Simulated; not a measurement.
# BSiPH+ (quintet): correlated methods under varied settings

Aim: run BSiPH+ (quintet) at one geometry under a spread of methods and options, and see what each costs and gives.

Computed with an electronic-structure code, Gaussian basis. Level: the settings change from run to run.

20 further runs of the same task are left out: 8 that didn't finish, 12 set aside as unsound or not needed.

### 1 The geometry

The geometry is a PBE0/def2-TZVP stationary point (not a proven minimum) of the parent state, kept for this charge and spin.

4 atoms, charge 1, spin multiplicity 5.

Atoms are counted from 1 here; the program's logs count them from 0.

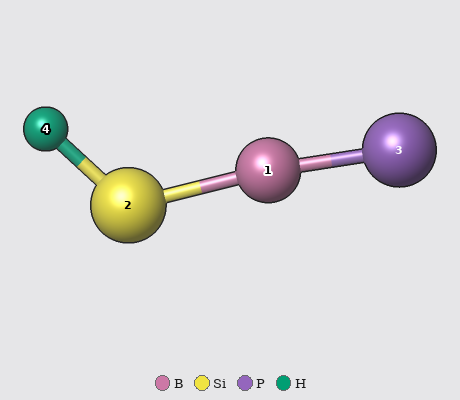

The geometry (boron pink, silicon yellow, phosphorus purple, hydrogen teal); atoms are numbered from 1 in the order of the file.

### 2 BCCD on UHF/def2-SVP

Input file in.yaml:

```yaml
crystal:
  periodic: [false, false, false]
  atoms:
    - {symbol: B, position_ang: [-0.000235, -0.216621, -0.738904]}
    - {symbol: Si, position_ang: [0.000057, -0.360027, 1.164652]}
    - {symbol: P, position_ang: [0.000067, -0.246140, -2.494670]}
    - {symbol: H, position_ang: [0.000110, 0.822787, 2.068922]}
basis:
  gaussian: {orbitals: def2-SVP}
total_charge: 1
magnetization: {spin_polarized: true, initial_magnetization: 4}
correlation: {method: bccd, electrons: outside_noble_gas}
```

On the command line:

```bash
dft run in.yaml --threads 1 --pin off --events-out ev --progress --plain --max-ram 2393MiB
```

The log of the run:

```text
Functional definition: HF
  name "HF"
  cite "Fock, Z. Phys. 61, 126 (1930) doi:10.1007/BF01340294"
  parent pbe
  exchange = exact_x
  correlation = 0
523 factors; integrals over basis functions are off by at most 9.8e-4 eV
mean field evaluation 1: about -17803.3601 eV, gradient 9.2e0 eV
mean field evaluation 2: about -17803.3738 eV, gradient 9.1e0 eV
mean field evaluation 4: about -17804.6984 eV, gradient 1.6e0 eV
mean field evaluation 8: about -17804.7665 eV, gradient 3.5e-1 eV
mean field evaluation 16: about -17804.7755 eV, gradient 2.7e-6 eV
mean field evaluation 32: about -17802.7288 eV, gradient 1.0e0 eV
mean field evaluation 64: about -17802.8011 eV, gradient 3.6e-3 eV
mean field -17804.77548893 eV, -654.3134307081 hartree, gradient 2.7e-6 eV, S^2 6.032662; 2 other end points of the search recorded, 0 dependent functions left out
determinant -17804.77548893 eV, -654.3134307081 hartree, with singles and doubles -17810.96517147 eV, -654.5408973456 hartree
determinant -17802.80111190 eV, -654.2408736902 hartree, with singles and doubles -17808.85006622 eV, -654.4631686614 hartree
determinant -17802.79743033 eV, -654.2407383952 hartree, with singles and doubles -17809.22624977 eV, -654.4769931520 hartree
11 core orbitals not correlated: weight in the atoms' cores, before any rotation towards them, 1.000 or more for the frozen orbitals, at most 0.000 for the correlated occupied ones
reference -17804.77548893 eV, -654.3134307081 hartree; 8, 4 occupied and 36, 40 virtual orbitals, 523 factors
second order -4.99078495 eV of doubles, -0.00000000 eV of singles
cycle   1  -6.18175459 eV  change    7.9e-3 eV  update   8.1e-3
cycle   2  -6.17918831 eV  change    2.6e-3 eV  update   2.5e-3
cycle   3  -6.17844812 eV  change    7.4e-4 eV  update   1.7e-3
cycle   4  -6.17855043 eV  change   -1.0e-4 eV  update   1.1e-3
cycle   5  -6.17907935 eV  change   -5.3e-4 eV  update   5.7e-4
cycle   6  -6.17900621 eV  change    7.3e-5 eV  update   3.7e-4
cycle   7  -6.17894638 eV  change    6.0e-5 eV  update   2.3e-4
cycle   8  -6.17893440 eV  change    1.2e-5 eV  update   1.4e-4
cycle   9  -6.17891954 eV  change    1.5e-5 eV  update   6.2e-5
cycle  10  -6.17892192 eV  change   -2.4e-6 eV  update   2.7e-5
cycle  11  -6.17892726 eV  change   -5.3e-6 eV  update   1.2e-5
Total energy: -17810.95441619 eV, -654.5405020965 hartree
```

It took 9 s on 1 thread of AMD EPYC, shared host.

From the report: ⟨S²⟩ of the determinant 6.033 (pure quintet: 6.00); correlation -6.1789 eV; largest double amplitude 0.05.

### 3 BCCD on UHF/cc-pVDZ

in.yaml: that of step 2 with these lines changed.

```diff
@@ -8,3 +8,3 @@
 basis:
-  gaussian: {orbitals: def2-SVP}
+  gaussian: {orbitals: cc-pVDZ}
 total_charge: 1
```

The command is unchanged.

The log of the run:

```text
Functional definition: HF
  name "HF"
  cite "Fock, Z. Phys. 61, 126 (1930) doi:10.1007/BF01340294"
  parent pbe
  exchange = exact_x
  correlation = 0
552 factors; integrals over basis functions are off by at most 1.4e-3 eV
mean field evaluation 1: about -17809.4322 eV, gradient 9.2e0 eV
mean field evaluation 2: about -17809.5123 eV, gradient 9.1e0 eV
mean field evaluation 4: about -17810.8714 eV, gradient 1.6e0 eV
mean field evaluation 8: about -17810.9440 eV, gradient 3.6e-1 eV
mean field evaluation 16: about -17810.9536 eV, gradient 2.1e-6 eV
mean field evaluation 32: about -17808.9294 eV, gradient 1.7e-1 eV
mean field evaluation 64: about -17808.9257 eV, gradient 2.9e-3 eV
mean field evaluation 96: about -17808.8344 eV, gradient 4.2e-1 eV
mean field -17810.95361990 eV, -654.5404728335 hartree, gradient 2.1e-6 eV, S^2 6.033001; 2 other end points of the search recorded, 0 dependent functions left out
determinant -17810.95361990 eV, -654.5404728335 hartree, with singles and doubles -17817.15590391 eV, -654.7684025667 hartree
determinant -17808.93029468 eV, -654.4661170031 hartree, with singles and doubles -17815.00285600 eV, -654.6892795153 hartree
determinant -17808.92573007 eV, -654.4659492565 hartree, with singles and doubles -17815.39713960 eV, -654.7037691703 hartree
11 core orbitals not correlated: weight in the atoms' cores, before any rotation towards them, 1.000 or more for the frozen orbitals, at most 0.000 for the correlated occupied ones
reference -17810.95361990 eV, -654.5404728335 hartree; 8, 4 occupied and 36, 40 virtual orbitals, 552 factors
second order -4.98048003 eV of doubles, -0.00000000 eV of singles
cycle   1  -6.19461615 eV  change    7.7e-3 eV  update   8.1e-3
cycle   2  -6.19231068 eV  change    2.3e-3 eV  update   2.6e-3
cycle   3  -6.19152680 eV  change    7.8e-4 eV  update   1.9e-3
cycle   4  -6.19172630 eV  change   -2.0e-4 eV  update   1.1e-3
cycle   5  -6.19225280 eV  change   -5.3e-4 eV  update   6.0e-4
cycle   6  -6.19215281 eV  change    1.0e-4 eV  update   3.8e-4
cycle   7  -6.19208834 eV  change    6.4e-5 eV  update   2.4e-4
cycle   8  -6.19207916 eV  change    9.2e-6 eV  update   1.4e-4
cycle   9  -6.19206706 eV  change    1.2e-5 eV  update   6.4e-5
cycle  10  -6.19206872 eV  change   -1.7e-6 eV  update   2.9e-5
cycle  11  -6.19207315 eV  change   -4.4e-6 eV  update   1.3e-5
Total energy: -17817.14569305 eV, -654.7680273245 hartree
```

Wall time 10 s (1 thread of AMD EPYC, shared host).

From the report: ⟨S²⟩ of the determinant 6.033 (pure quintet: 6.00); correlation -6.1921 eV; largest double amplitude 0.05.

### 4 CCSD(T) on ROHF/cc-pVDZ

in.yaml: that of step 3 with these lines changed.

```diff
@@ -8,5 +8,6 @@
 basis:
-  gaussian: {orbitals: cc-pVDZ}
+  gaussian: {orbitals: cc-pVDZ, fitting: {mean_field: def2-universal-jkfit}}
 total_charge: 1
-magnetization: {spin_polarized: true, initial_magnetization: 4}
-correlation: {method: bccd, electrons: outside_noble_gas}
+magnetization: {spin_polarized: false, initial_magnetization: 4}
+correlation: {method: ccsd_t, electrons: outside_noble_gas}
+scf: {omitted_lower_state_checks: [cluster_reference]}
```

Same command.

The log of the run:

```text
Functional definition: HF
  name "HF"
  cite "Fock, Z. Phys. 61, 126 (1930) doi:10.1007/BF01340294"
  parent pbe
  exchange = exact_x
  correlation = 0
these checks for a lower state are left out or cut short: cluster_reference
349 factors; integrals over basis functions are off by at most 3.5e-1 eV
mean field evaluation 1: about -17809.4483 eV, gradient 1.1e1 eV
mean field evaluation 2: about -17810.4902 eV, gradient 4.7e0 eV
mean field evaluation 4: about -17810.7282 eV, gradient 6.3e-1 eV
mean field -17810.74055240 eV, -654.5326427471 hartree, gradient 4.4e-6 eV, S^2 6.000000; 0 other end points of the search recorded, 0 dependent functions left out
11 core orbitals not correlated: weight in the atoms' cores, before any rotation towards them, 1.000 or more for the frozen orbitals, at most 0.000 for the correlated occupied ones
reference -17810.74055240 eV, -654.5326427471 hartree; 8, 4 occupied and 36, 40 virtual orbitals, 349 factors
second order -5.11075209 eV of doubles, -0.11047164 eV of singles
cycle   1  -6.05838789 eV  change   -8.3e-1 eV  update   8.0e-2
cycle   2  -6.37413250 eV  change   -3.2e-1 eV  update   3.2e-2
cycle   3  -6.40491652 eV  change   -3.1e-2 eV  update   1.4e-2
cycle   4  -6.40660556 eV  change   -1.7e-3 eV  update   7.6e-3
cycle   5  -6.40744653 eV  change   -8.4e-4 eV  update   4.2e-3
cycle   6  -6.40858229 eV  change   -1.1e-3 eV  update   2.2e-3
cycle   7  -6.40911597 eV  change   -5.3e-4 eV  update   1.4e-3
cycle   8  -6.40947134 eV  change   -3.6e-4 eV  update   8.2e-4
cycle   9  -6.40940944 eV  change    6.2e-5 eV  update   5.0e-4
cycle  10  -6.40941865 eV  change   -9.2e-6 eV  update   2.9e-4
cycle  11  -6.40949155 eV  change   -7.3e-5 eV  update   1.4e-4
cycle  12  -6.40947024 eV  change    2.1e-5 eV  update   5.5e-5
cycle  13  -6.40944697 eV  change    2.3e-5 eV  update   2.6e-5
cycle  14  -6.40942140 eV  change    2.6e-5 eV  update   1.2e-5
cycle  15  -6.40941990 eV  change    1.5e-6 eV  update   3.9e-6
perturbative correction -0.23256280 eV, -0.0085465253 hartree
Total energy: -17817.38253510 eV, -654.7767311093 hartree
Checks for a lower state left out: cluster_reference
```

Run time: 3.3 s. Hardware: 1 thread of AMD EPYC, shared host.

From the report: correlation -6.6420 eV; T1 0.029; largest double amplitude 0.05.

### 5 BCCD on ROHF/cc-pVDZ

Input file in.yaml:

```yaml
crystal:
  periodic: [false, false, false]
  atoms:
    - {symbol: B, position_ang: [-0.000235, -0.216621, -0.738904]}
    - {symbol: Si, position_ang: [0.000057, -0.360027, 1.164652]}
    - {symbol: P, position_ang: [0.000067, -0.246140, -2.494670]}
    - {symbol: H, position_ang: [0.000110, 0.822787, 2.068922]}
basis:
  gaussian: {orbitals: cc-pVDZ}
total_charge: 1
magnetization: {spin_polarized: false, initial_magnetization: 4}
correlation: {method: bccd, electrons: outside_noble_gas, diis_vectors: 4}
scf: {lower_state_search: off}
```

The command is unchanged.

The log of the run:

```text
Functional definition: HF
  name "HF"
  cite "Fock, Z. Phys. 61, 126 (1930) doi:10.1007/BF01340294"
  parent pbe
  exchange = exact_x
  correlation = 0
these checks for a lower state are left out or cut short: stability, starts, cluster_reference, orbital_swaps, neighbouring_geometries, increment
552 factors; integrals over basis functions are off by at most 1.4e-3 eV
mean field evaluation 1: about -17809.3753 eV, gradient 1.1e1 eV
mean field evaluation 2: about -17809.4464 eV, gradient 1.1e1 eV
mean field evaluation 4: about -17810.6695 eV, gradient 2.1e0 eV
mean field evaluation 8: about -17810.7388 eV, gradient 2.3e-1 eV
mean field -17810.74121798 eV, -654.5326672067 hartree, gradient 1.6e-6 eV, S^2 6.000000; 0 other end points of the search recorded, 0 dependent functions left out
11 core orbitals not correlated: weight in the atoms' cores, before any rotation towards them, 1.000 or more for the frozen orbitals, at most 0.000 for the correlated occupied ones
reference -17810.74121798 eV, -654.5326672067 hartree; 8, 4 occupied and 36, 40 virtual orbitals, 552 factors
second order -5.11335444 eV of doubles, -0.11047537 eV of singles
cycle   1  -6.08846021 eV  change   -8.6e-1 eV  update   8.0e-2
cycle   2  -6.38514752 eV  change   -3.0e-1 eV  update   3.2e-2
cycle   3  -6.41105270 eV  change   -2.6e-2 eV  update   1.5e-2
cycle   4  -6.40650678 eV  change    4.5e-3 eV  update   8.6e-3
cycle   5  -6.40414258 eV  change    2.4e-3 eV  update   4.6e-3
cycle   6  -6.40339025 eV  change    7.5e-4 eV  update   2.1e-3
cycle   7  -6.40327945 eV  change    1.1e-4 eV  update   1.4e-3
cycle   8  -6.40349703 eV  change   -2.2e-4 eV  update   9.2e-4
cycle   9  -6.40396547 eV  change   -4.7e-4 eV  update   6.1e-4
cycle  10  -6.40401039 eV  change   -4.5e-5 eV  update   3.9e-4
cycle  11  -6.40401813 eV  change   -7.7e-6 eV  update   2.4e-4
cycle  12  -6.40394474 eV  change    7.3e-5 eV  update   1.5e-4
cycle  13  -6.40388669 eV  change    5.8e-5 eV  update   7.5e-5
cycle  14  -6.40388371 eV  change    3.0e-6 eV  update   4.3e-5
cycle  15  -6.40388209 eV  change    1.6e-6 eV  update   2.3e-5
cycle  16  -6.40389175 eV  change   -9.7e-6 eV  update   1.3e-5
cycle  17  -6.40389216 eV  change   -4.1e-7 eV  update   5.9e-6
Total energy: -17817.14511014 eV, -654.7680059028 hartree
Checks for a lower state left out: stability, starts, cluster_reference, orbital_swaps, neighbouring_geometries, increment
```

Run time: 5.5 s. Hardware: 1 thread of AMD EPYC, shared host.

From the report: correlation -6.4039 eV; largest double amplitude 0.05.

### 6 CCSDT(Q)/STO-3G

Input file in.yaml:

```yaml
crystal:
  periodic: [false, false, false]
  atoms:
    - {symbol: B, position_ang: [-0.000235, -0.216621, -0.738904]}
    - {symbol: Si, position_ang: [0.000057, -0.360027, 1.164652]}
    - {symbol: P, position_ang: [0.000067, -0.246140, -2.494670]}
    - {symbol: H, position_ang: [0.000110, 0.822787, 2.068922]}
basis:
  gaussian: {orbitals: STO-3G}
total_charge: 1
magnetization: {spin_polarized: true, initial_magnetization: 4}
hamiltonian: {xc: {name: r2SCAN}}
correlation: {method: ccsdt_q, electrons: outside_noble_gas}
accuracy: high
```

The command is unchanged.

The log of the run:

```text
Functional definition: r2SCAN
  name "r2SCAN"
  cite "Furness, Kaplan, Ning, Perdew & Sun, J. Phys. Chem. Lett. 11, 8208 (2020) doi:10.1021/acs.jpclett.0c02405"
  cite "Furness, Kaplan, Ning, Perdew & Sun, J. Phys. Chem. Lett. 11, 9248 (2020) doi:10.1021/acs.jpclett.0c03077"
  parent r2scan
  parameter k0 = 0.174
  parameter k1 = 0.065
  parameter a1 = 4.9479
  exchange = r2scan_x(k0 = k0, k1 = k1, a1 = a1)
  correlation = r2scan_c
422 factors; integrals over basis functions are off by at most 1.4e-8 eV
mean field evaluation 1: about -17639.9865 eV, gradient 1.0e1 eV
mean field evaluation 2: about -17639.9531 eV, gradient 9.9e0 eV
mean field evaluation 4: about -17640.8173 eV, gradient 1.1e0 eV
mean field evaluation 8: about -17640.8326 eV, gradient 1.0e-1 eV
mean field evaluation 16: about -17640.8327 eV, gradient 1.1e-5 eV
mean field -17640.83273874 eV, -648.2886457628 hartree, gradient 3.0e-8 eV, S^2 6.008086; 0 other end points of the search recorded, 0 dependent functions left out
11 core orbitals not correlated: weight in the atoms' cores, before any rotation towards them, 0.999 or more for the frozen orbitals, at most 0.000 for the correlated occupied ones
reference -17609.24887765 eV, -647.1279602762 hartree; 8, 4 occupied and 5, 9 virtual orbitals, 422 factors
second order -2.26728432 eV of doubles, -0.18704991 eV of singles
cycle   1  -2.80870709 eV  change   -3.6e-1 eV  update   7.5e-2
cycle   2  -3.04179980 eV  change   -2.3e-1 eV  update   3.5e-2
cycle   3  -3.16083739 eV  change   -1.2e-1 eV  update   1.8e-2
cycle   4  -3.17208006 eV  change   -1.1e-2 eV  update   6.8e-3
cycle   5  -3.17660518 eV  change   -4.5e-3 eV  update   4.5e-3
cycle   6  -3.17689120 eV  change   -2.9e-4 eV  update   2.4e-3
cycle   7  -3.17701876 eV  change   -1.3e-4 eV  update   1.7e-3
cycle   8  -3.17773003 eV  change   -7.1e-4 eV  update   1.2e-3
cycle   9  -3.17805894 eV  change   -3.3e-4 eV  update   6.7e-4
cycle  10  -3.17777832 eV  change    2.8e-4 eV  update   4.1e-4
cycle  11  -3.17778841 eV  change   -1.0e-5 eV  update   2.7e-4
cycle  12  -3.17770914 eV  change    7.9e-5 eV  update   1.7e-4
cycle  13  -3.17781895 eV  change   -1.1e-4 eV  update   9.8e-5
cycle  14  -3.17788576 eV  change   -6.7e-5 eV  update   5.4e-5
cycle  15  -3.17788805 eV  change   -2.3e-6 eV  update   2.9e-5
cycle  16  -3.17787896 eV  change    9.1e-6 eV  update   1.7e-5
cycle  17  -3.17786674 eV  change    1.2e-5 eV  update   1.0e-5
cycle  18  -3.17785868 eV  change    8.1e-6 eV  update   6.3e-6
cycle  19  -3.17786062 eV  change   -1.9e-6 eV  update   3.6e-6
cycle  20  -3.17786372 eV  change   -3.1e-6 eV  update   2.1e-6
cycle  21  -3.17786480 eV  change   -1.1e-6 eV  update   1.2e-6
cycle  22  -3.17786501 eV  change   -2.1e-7 eV  update   7.0e-7
cycle  23  -3.17786454 eV  change    4.7e-7 eV  update   4.5e-7
cycle  24  -3.17786417 eV  change    3.7e-7 eV  update   3.0e-7
cycle  25  -3.17786414 eV  change    3.5e-8 eV  update   2.1e-7
cycle  26  -3.17786416 eV  change   -2.6e-8 eV  update   1.4e-7
cycle  27  -3.17786425 eV  change   -8.5e-8 eV  update   9.3e-8
cycle  28  -3.17786426 eV  change   -1.3e-8 eV  update   6.1e-8
cycle  29  -3.17786431 eV  change   -5.1e-8 eV  update   4.1e-8
cycle  30  -3.17786429 eV  change    1.8e-8 eV  update   2.9e-8
cycle  31  -3.17786408 eV  change    2.1e-7 eV  update   7.5e-8
cycle  32  -3.17786403 eV  change    5.7e-8 eV  update   3.3e-8
cycle  33  -3.17786400 eV  change    2.6e-8 eV  update   1.6e-8
cycle  34  -3.17786400 eV  change   4.7e-11 eV  update   8.0e-9
cycle  35  -3.17786400 eV  change   -2.8e-9 eV  update   4.1e-9
cycle  36  -3.17786401 eV  change   -1.9e-9 eV  update   2.2e-9
cycle  37  -3.17786401 eV  change  -2.7e-11 eV  update   1.2e-9
perturbative correction -0.00770517 eV, -0.0002831599 hartree
Total energy: -17612.43444683 eV, -647.2450277842 hartree
```

Run time: 15 s. Hardware: 1 thread of AMD EPYC, shared host; peak memory 0.25 GiB.

From the report: ⟨S²⟩ of the determinant 6.008 (pure quintet: 6.00); correlation -3.1856 eV; T1 0.021; largest double amplitude 0.06. The orbitals are Kohn-Sham ones, so correlation energy and T1 don't compare with those on Hartree-Fock orbitals.

### 7 All runs side by side

Where basis and cores are those of an earlier UCCSDT(Q)/cc-pVDZ run (-17817.4530 eV), and the state is the same kind, the miss against it is given.

```tsv
level	correlated	functions	energy (eV)	from UCCSDT(Q) (meV)	time
BCCD on UHF/def2-SVP	outside noble gas	55	-17810.9544		9 s
BCCD on UHF/cc-pVDZ	outside noble gas	55	-17817.1457	307.3	10 s
CCSD(T) on ROHF/cc-pVDZ	outside noble gas	55	-17817.3825	70.5	3.3 s
BCCD on ROHF/cc-pVDZ	outside noble gas	55	-17817.1451	307.9	5.5 s
CCSDT(Q)/STO-3G (on r2SCAN orbitals)	outside noble gas	24	-17612.4344		15 s
```

### 8 What came out

| quantity | value |
| --- | --- |
| runs | 5 |
| quickest | CCSD(T) on ROHF/cc-pVDZ, 3.3 s |
| slowest | CCSDT(Q)/STO-3G (on r2SCAN orbitals), 15 s |

What this shows: Total energies in different bases, with other cores or another treatment of relativity can't be set against each other. CCSDT(Q)/STO-3G (on r2SCAN orbitals) took 4 times as long as CCSD(T) on ROHF/cc-pVDZ; the jobs differ in more than the method. Among the correlated runs with a miss given, it spans +70 to +308 meV.
